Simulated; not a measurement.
Si$_{2}$N: geometry relaxation (part 1 of 3)

- system: Si$_{2}$N (6 atoms in the cell)
- method: DFT PBEsol, scalar-relativistic, plane waves, PAW, no spin polarisation

The structure was made by swapping elements on the sites of another compound; it need not be a known phase. It belongs to a series of runs on one base structure; here: Zr -> Si on all its sites, cell and atoms relaxed.

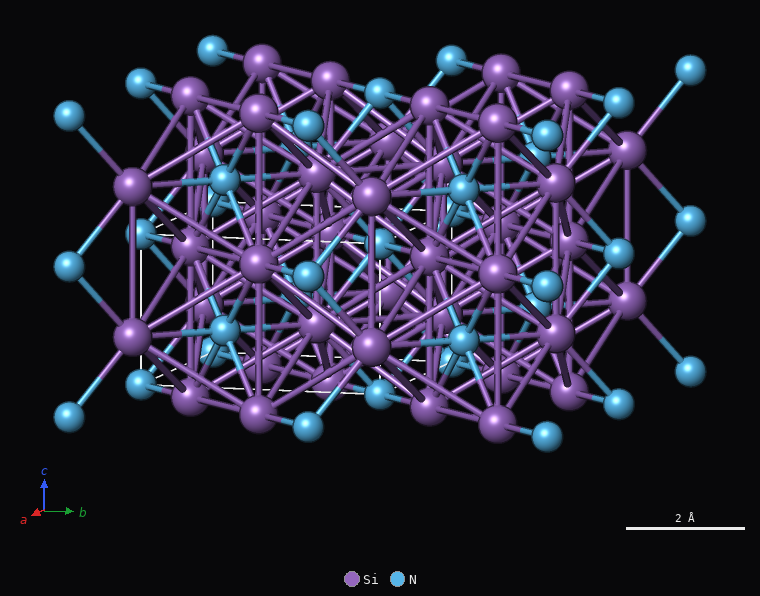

The starting structure (ball-and-stick view of the cell of the calculation, repeated 2 × 2 × 2, seen slightly off an axis). An atom can appear more than once, as a periodic image. Near neighbours in the periodic cell (some may lie outside the picture): Si has 3 N at 1.77 Å and 11 Si at 2.44 to 2.58 Å; N has 6 Si at 1.77 Å.

### The input
```yaml
crystal:
  lattice:
    - [4.2293258617, 0.0, 0.0]
    - [0.0, 4.2293258617, 0.0]
    - [0.0, 0.0, 2.5774419324]
  atoms:
    - { symbol: Si, position: [0.2962523284, 0.2962523284, 0.0] }
    - { symbol: Si, position: [0.7037476716, 0.7037476716, 0.0] }
    - { symbol: Si, position: [0.7962523284, 0.2037476716, 0.5] }
    - { symbol: Si, position: [0.2037476716, 0.7962523284, 0.5] }
    - { symbol: "N", position: [0.0, 0.0, 0.0] }
    - { symbol: "N", position: [0.5, 0.5, 0.5] }
basis:
  ecutwfc: 420
kpoints:
  mp_grid: { grid: [6, 6, 8] }
hamiltonian:
  xc: pbesol
scf:
  occupations: { method: gaussian, width: 0.1 }
output:
  forces: true
  stress: true
  eigenvalues: true
relax:
  adjacent_minimum: "off"
  f_tol: 0.05
  max_steps: 60
  cell: { stress_tol: 0.5 }
```

Hardware: 2 threads of Intel Xeon (Sapphire Rapids), 32 GiB of memory available, shared host.

Launch command:
```bash
dft run input.yaml --threads 2 --pin off --max-ram 5120MiB --backend cpu --events-out ev --progress --plain --runs-dir out
```

### What the program printed
```
Engine: dft, x86_64-unknown-linux-gnu
Pseudopotentials: kind: paw
Pseudopotential: Si, paw, valence charge 4, recommended cutoff 420 eV (normal), Si.paw
Pseudopotential: N, paw, valence charge 5, recommended cutoff 420 eV (normal), N.paw
Functional definition: PBEsol
  exchange = pbesol_x
  correlation = pbesol_c
Crystal: 6 atoms, lattice volume = 46.103 Å³
Basis set: ecut = 420 eV, 885 PW (Γ), exchange–correlation on 60×60×36 points (8 copies of the dense FFT grid, shifted against one another)
Bands: 19, of which v1, the nominal top of the filled ones, is band 13 counted from 1 (12 counted from 0)
Symmetry: 16 space group operations
Space group: P42/mnm (ITA 136), of the structure as read, at distance tolerance 3.6e-5 Å
k-points: 50 of 288
Non-local potential: Si, projectors of the file, l = 0: 2, l = 1: 2, l = 2: 2
Non-local potential: N, projectors of the file, l = 0: 2, l = 1: 2, l = 2: 1
PAW form: soft (Blöchl's): semilocal exchange-correlation on the pseudo side does not see the compensation charge
PAW frozen core: Si, regenerated for the run's functional, and the local potential with it (the file was generated under x = pbe(κ = 0.804, μ = 0.2195149727645171), c = pbe(β = 0.06672455060314922))
PAW frozen core: N, regenerated for the run's functional, and the local potential with it (the file was generated under x = pbe(κ = 0.804, μ = 0.2195149727645171), c = pbe(β = 0.06672455060314922))
PAW one-centre angular grid: Si, 110 points (default); XC on 64 Gauss nodes
PAW one-centre angular grid: N, 110 points (default); XC on 64 Gauss nodes
Initial density: superposition of atomic densities (neutral atoms: chi_scale 0, normalization atom), corrected by the library's trained network
Initial wavefunctions: pseudopotential atomic-orbital guess
Functional: x = pbesol(κ = 0.804, μ = 0.12345679012345678), c = pbesol(β = 0.046)
SCF iter   1: F=—  HF=-3230.839742 eV  |F-HF|=—  |Δ(HF+E_count)|=         —  Δρ=2.08e-2  dr2=1.63e-1  ethr=1.77e-3  ⟨swp⟩=6.7  Hψ=5899  notcnv=0  defer=1
preconditioner: auto → Kerker (q_TF=auto, 2.480 Å⁻¹)  [metal: Δε(μ)=0.070 eV  Ē_g=13.825 eV  σ=0.100 eV  W_gap=0.36  n_scr=10 (ndim 8)  ℏωp=27.9 eV  f_vac=0.000  D(μ)=1.88/eV (n_scr^D=10)]
SCF iter   2: F=—  HF=-3230.798494 eV  |F-HF|=—  |Δ(HF+E_count)|=   4.12e-2  Δρ=1.17e-2  dr2=5.16e-2  ethr=6.27e-4  ⟨swp⟩=1.1  Hψ=1361  notcnv=0  defer=5
SCF iter   3: F=—  HF=-3230.778856 eV  |F-HF|=—  |Δ(HF+E_count)|=   1.96e-2  Δρ=1.78e-3  dr2=1.36e-3  ethr=1.99e-4  ⟨swp⟩=2.1  Hψ=1510  notcnv=0  defer=5
SCF iter   4: F=—  HF=-3230.778350 eV  |F-HF|=—  |Δ(HF+E_count)|=   5.06e-4  Δρ=3.48e-4  dr2=2.35e-5  ethr=5.25e-6  ⟨swp⟩=2.6  Hψ=1540  notcnv=0  defer=5
SCF iter   5: F=—  HF=-3230.778395 eV  |F-HF|=—  |Δ(HF+E_count)|=   4.52e-5  Δρ=4.08e-5  dr2=5.28e-7  ethr=9.05e-8  ⟨swp⟩=2.3  Hψ=1543  notcnv=0  defer=5
SCF iter   6: F=-3230.778395 eV  HF=-3230.778395 eV  |F-HF|=3.39e-9  |Δ(HF+E_count)|=   1.18e-7  Δρ=5.59e-6  dr2=7.76e-9  ethr=3.85e-10  ⟨swp⟩=8.8  Hψ=4881  notcnv=0
SCF 1 converged in 6 iterations: F = -3230.778395 eV  dr2 = 7.76e-9
  greatest PAW one-centre occupation: 0.835 electrons in one spin orbital (limit 2), on the N atom at site 5 (counted from 0), in its partial waves of l = 0
relax step   1: F+E_penalty+E_count = -3230.77839522 eV  Δ(F+E_penalty+E_count) = +0.000e0 eV  max|allowed force component| = 1.397e0 eV/Å  Δτ_max = 0.0000 Å  P = +125.886 GPa  Ω = 46.103 Å³  (6 SCF iters, dr2 threshold 1.00e-7 eV, accepted)
Crystal: 6 atoms, lattice volume = 51.231 Å³
Basis set: ecut = 420 eV, 1017 PW (Γ), exchange–correlation on 60×60×36 points (8 copies of the dense FFT grid, shifted against one another)
Initial density: handed on by an earlier stage of this run
Initial wavefunctions: those handed on with the density
iter 1 solved again at ethr=1.07e-3 eV; its pass at ethr=3.10e-3 eV (dr2=2.78e-1 eV) is discarded
SCF iter   1: F=—  HF=-3234.496734 eV  |F-HF|=—  |Δ(HF+E_count)|=         —  Δρ=2.42e-2  dr2=2.79e-1  ethr=1.07e-3  ⟨swp⟩=1.0  Hψ=6329  notcnv=0
preconditioner: auto → Kerker (q_TF=auto, 2.437 Å⁻¹)  [metal: Δε(μ)=0.048 eV  Ē_g=12.796 eV  σ=0.100 eV  W_gap=0.27  n_scr=10 (ndim 8)  ℏωp=26.5 eV  f_vac=0.000  D(μ)=1.67/eV (n_scr^D=10)]
SCF iter   2: F=—  HF=-3234.417961 eV  |F-HF|=—  |Δ(HF+E_count)|=   7.88e-2  Δρ=5.53e-3  dr2=1.35e-2  ethr=1.07e-3  ⟨swp⟩=2.4  Hψ=1758  notcnv=0
SCF iter   3: F=—  HF=-3234.413310 eV  |F-HF|=—  |Δ(HF+E_count)|=   4.65e-3  Δρ=2.56e-3  dr2=2.22e-3  ethr=5.19e-5  ⟨swp⟩=2.1  Hψ=1619  notcnv=0
SCF iter   4: F=—  HF=-3234.412367 eV  |F-HF|=—  |Δ(HF+E_count)|=   9.43e-4  Δρ=1.49e-4  dr2=1.04e-5  ethr=8.55e-6  ⟨swp⟩=2.5  Hψ=1522  notcnv=0
SCF iter   5: F=—  HF=-3234.412464 eV  |F-HF|=—  |Δ(HF+E_count)|=   9.63e-5  Δρ=2.73e-5  dr2=5.61e-7  ethr=2.31e-9  ⟨swp⟩=7.8  Hψ=5143  notcnv=0
SCF iter   6: F=-3234.412463 eV  HF=-3234.412463 eV  |F-HF|=1.04e-8  |Δ(HF+E_count)|=   2.06e-7  Δρ=5.57e-6  dr2=1.75e-8  ethr=2.16e-9  ⟨swp⟩=2.7  Hψ=3240  notcnv=0
SCF 2 converged in 6 iterations: F = -3234.412463 eV  dr2 = 1.75e-8
  greatest PAW one-centre occupation: 0.826 electrons in one spin orbital (limit 2), on the N atom at site 5 (counted from 0), in its partial waves of l = 0
relax step   2: F+E_penalty+E_count = -3234.41246347 eV  Δ(F+E_penalty+E_count) = -3.634e0 eV  max|allowed force component| = 1.005e0 eV/Å  Δτ_max = 0.0134 Å  P = +76.403 GPa  Ω = 51.231 Å³  energy of the carried Pulay correction = -1.235e-2 eV  (6 SCF iters, dr2 threshold 6.00e-7 eV, accepted)
[... from here on the SCF iterations and repeated set-up lines of each step are left out, up to the last step ...]
SCF 3 converged in 6 iterations: F = -3236.778692 eV  dr2 = 1.86e-8
relax step   3: F+E_penalty+E_count = -3236.77869221 eV  Δ(F+E_penalty+E_count) = -2.366e0 eV  max|allowed force component| = 5.434e-1 eV/Å  Δτ_max = 0.0226 Å  P = +39.080 GPa  Ω = 57.118 Å³  energy of the carried Pulay correction = -2.502e-2 eV  (6 SCF iters, dr2 threshold 6.00e-7 eV, accepted)
SCF 4 converged in 6 iterations: F = -3237.906220 eV  dr2 = 1.63e-8
relax step   4: F+E_penalty+E_count = -3237.90621986 eV  Δ(F+E_penalty+E_count) = -1.128e0 eV  max|allowed force component| = 1.857e-1 eV/Å  Δτ_max = 0.0244 Å  P = +13.360 GPa  Ω = 63.259 Å³  energy of the carried Pulay correction = -3.681e-2 eV  (6 SCF iters, dr2 threshold 6.00e-7 eV, accepted)
SCF 5 converged in 6 iterations: F = -3238.056343 eV  dr2 = 4.23e-8
relax step   5: F+E_penalty+E_count = -3238.05634282 eV  Δ(F+E_penalty+E_count) = -1.501e-1 eV  max|allowed force component| = 1.336e-1 eV/Å  Δτ_max = 0.0044 Å  P = -1.666 GPa  Ω = 69.545 Å³  energy of the carried Pulay correction = -4.761e-2 eV  (6 SCF iters, dr2 threshold 6.00e-7 eV, accepted)
SCF 6 converged in 6 iterations: F = -3238.121962 eV  dr2 = 3.58e-8
relax step   6: F+E_penalty+E_count = -3238.12196245 eV  Δ(F+E_penalty+E_count) = -6.562e-2 eV  max|allowed force component| = 3.398e-3 eV/Å  Δτ_max = 0.0255 Å  P = -0.823 GPa  Ω = 68.342 Å³  energy of the carried Pulay correction = -4.563e-2 eV  (6 SCF iters, dr2 threshold 6.00e-7 eV, accepted)
SCF 7 converged in 6 iterations: F = -3238.127393 eV  dr2 = 7.61e-12
relax step   7: F+E_penalty+E_count = -3238.12739342 eV  Δ(F+E_penalty+E_count) = -5.431e-3 eV  max|allowed force component| = 1.469e-2 eV/Å  Δτ_max = 0.0010 Å  P = +0.086 GPa  Ω = 67.849 Å³  energy of the carried Pulay correction = -4.481e-2 eV  (6 SCF iters, dr2 threshold 6.00e-7 eV, accepted)
SCF 8 converged in 6 iterations: F = -3238.071019 eV  dr2 = 1.55e-10
relax step   8: F+E_penalty+E_count = -3238.07101900 eV  Δ(F+E_penalty+E_count) = +5.637e-2 eV  max|allowed force component| = 1.139e-1 eV/Å  Δτ_max = 0.0026 Å  P = +4.582 GPa  Ω = 65.743 Å³  energy of the carried Pulay correction = -4.121e-2 eV  (6 SCF iters, dr2 threshold 6.00e-7 eV, rejected (line search))
SCF 9 converged in 6 iterations: F = -3238.130787 eV  dr2 = 7.05e-11
relax step   9: F+E_penalty+E_count = -3238.13078657 eV  Δ(F+E_penalty+E_count) = -3.393e-3 eV  max|allowed force component| = 2.425e-2 eV/Å  Δτ_max = 0.0014 Å  P = +0.334 GPa  Ω = 67.680 Å³  energy of the carried Pulay correction = -4.452e-2 eV  (6 SCF iters, accepted)
SCF 10 converged in 6 iterations: F = -3238.133612 eV  dr2 = 9.16e-11
relax step  10: F+E_penalty+E_count = -3238.13361246 eV  Δ(F+E_penalty+E_count) = -2.826e-3 eV  max|allowed force component| = 7.943e-2 eV/Å  Δτ_max = 0.0101 Å  P = +1.416 GPa  Ω = 67.063 Å³  energy of the carried Pulay correction = -4.348e-2 eV  (6 SCF iters, dr2 threshold 6.00e-7 eV, accepted)
SCF 11 converged in 6 iterations: F = -3238.146590 eV  dr2 = 1.16e-11
relax step  11: F+E_penalty+E_count = -3238.14658969 eV  Δ(F+E_penalty+E_count) = -1.298e-2 eV  max|allowed force component| = 6.731e-2 eV/Å  Δτ_max = 0.0247 Å  P = +0.636 GPa  Ω = 67.615 Å³  energy of the carried Pulay correction = -4.441e-2 eV  (6 SCF iters, dr2 threshold 6.00e-7 eV, accepted)
SCF 12 converged in 6 iterations: F = -3238.157055 eV  dr2 = 1.44e-11
relax step  12: F+E_penalty+E_count = -3238.15705450 eV  Δ(F+E_penalty+E_count) = -1.046e-2 eV  max|allowed force component| = 2.263e-2 eV/Å  Δτ_max = 0.0301 Å  P = +0.890 GPa  Ω = 67.952 Å³  energy of the carried Pulay correction = -4.498e-2 eV  (6 SCF iters, dr2 threshold 6.00e-7 eV, accepted)
SCF 13 converged in 6 iterations: F = -3238.158883 eV  dr2 = 5.90e-12
relax step  13: F+E_penalty+E_count = -3238.15888345 eV  Δ(F+E_penalty+E_count) = -1.829e-3 eV  max|allowed force component| = 2.498e-2 eV/Å  Δτ_max = 0.0294 Å  P = +0.475 GPa  Ω = 68.636 Å³  energy of the carried Pulay correction = -4.612e-2 eV  (6 SCF iters, dr2 threshold 6.00e-7 eV, accepted)
SCF 14 converged in 6 iterations: F = -3238.159446 eV  dr2 = 2.05e-12
relax step  14: F+E_penalty+E_count = -3238.15944624 eV  Δ(F+E_penalty+E_count) = -5.628e-4 eV  max|allowed force component| = 1.920e-3 eV/Å  Δτ_max = 0.0078 Å  P = -0.056 GPa  Ω = 68.706 Å³  energy of the carried Pulay correction = -4.623e-2 eV  (6 SCF iters, dr2 threshold 6.00e-7 eV, accepted)
SCF 15 converged in 6 iterations: F = -3238.607364 eV  dr2 = 5.89e-11
relax step  15: F+E_penalty+E_count = -3238.60736394 eV  Δ(F+E_penalty+E_count) = -4.479e-1 eV  max|allowed force component| = 6.175e-3 eV/Å  Δτ_max = 0.0000 Å  P = +5.438 GPa  Ω = 68.706 Å³  stress off target by 6.87e0 GPa  SCF on the basis re-selected at this cell (its energy is not comparable with the rows above)  (6 SCF iters)
SCF 16 converged in 6 iterations: F = -3238.714589 eV  dr2 = 6.98e-11
relax step  16: F+E_penalty+E_count = -3238.71458902 eV  Δ(F+E_penalty+E_count) = -1.072e-1 eV  max|allowed force component| = 6.691e-2 eV/Å  Δτ_max = 0.0570 Å  P = +2.115 GPa  Ω = 72.302 Å³  energy of the carried Pulay correction = -7.723e-3 eV  (6 SCF iters, dr2 threshold 6.00e-7 eV, accepted)
SCF 17 converged in 6 iterations: F = -3238.877448 eV  dr2 = 1.30e-9
relax step  17: F+E_penalty+E_count = -3238.87744754 eV  Δ(F+E_penalty+E_count) = -1.629e-1 eV  max|allowed force component| = 1.432e-1 eV/Å  Δτ_max = 0.1190 Å  P = +6.813 GPa  Ω = 77.232 Å³  energy of the carried Pulay correction = -2.433e-2 eV  (6 SCF iters, dr2 threshold 6.00e-7 eV, accepted)
SCF 18 converged in 6 iterations: F = -3239.154023 eV  dr2 = 1.85e-7
relax step  18: F+E_penalty+E_count = -3239.15402328 eV  Δ(F+E_penalty+E_count) = -2.766e-1 eV  max|allowed force component| = 5.572e-2 eV/Å  Δτ_max = 0.0512 Å  P = +6.329 GPa  Ω = 82.472 Å³  energy of the carried Pulay correction = -4.401e-2 eV  (6 SCF iters, dr2 threshold 6.00e-7 eV, accepted)
SCF 19 converged in 6 iterations: F = -3239.276554 eV  dr2 = 1.08e-7
relax step  19: F+E_penalty+E_count = -3239.27655388 eV  Δ(F+E_penalty+E_count) = -1.225e-1 eV  max|allowed force component| = 8.732e-1 eV/Å  Δτ_max = 0.0684 Å  P = +8.457 GPa  Ω = 87.829 Å³  energy of the carried Pulay correction = -6.204e-2 eV  (6 SCF iters, dr2 threshold 6.00e-7 eV, accepted)
SCF 20 converged in 6 iterations: F = -3239.281763 eV  dr2 = 1.90e-9
relax step  20: F+E_penalty+E_count = -3239.28176343 eV  Δ(F+E_penalty+E_count) = -5.210e-3 eV  max|allowed force component| = 9.035e-1 eV/Å  Δτ_max = 0.0545 Å  P = -5.047 GPa  Ω = 94.546 Å³  energy of the carried Pulay correction = -8.235e-2 eV  (6 SCF iters, dr2 threshold 6.00e-7 eV, accepted)
SCF 21 converged in 6 iterations: F = -3239.468565 eV  dr2 = 4.45e-7
relax step  21: F+E_penalty+E_count = -3239.46856466 eV  Δ(F+E_penalty+E_count) = -1.868e-1 eV  max|allowed force component| = 2.273e-2 eV/Å  Δτ_max = 0.0470 Å  P = +0.382 GPa  Ω = 94.099 Å³  energy of the carried Pulay correction = -8.104e-2 eV  (6 SCF iters, dr2 threshold 6.00e-7 eV, accepted)
SCF 22 converged in 4 iterations: F = -3239.469947 eV  dr2 = 2.08e-7
relax step  22: F+E_penalty+E_count = -3239.46994734 eV  Δ(F+E_penalty+E_count) = -1.383e-3 eV  max|allowed force component| = 1.299e-2 eV/Å  Δτ_max = 0.0028 Å  P = +0.206 GPa  Ω = 93.854 Å³  energy of the carried Pulay correction = -8.036e-2 eV  (4 SCF iters, dr2 threshold 6.00e-7 eV, accepted)
SCF 23 converged in 6 iterations: F = -3239.754596 eV  dr2 = 2.03e-9
```

Run time: the PBEsol cell relaxation behind this (6 atoms in its input) took 47 s of wall time on 2 threads of Intel Xeon Platinum 8488C (Sapphire Rapids). The machine was shared, so the time is rough. The program was a development build.
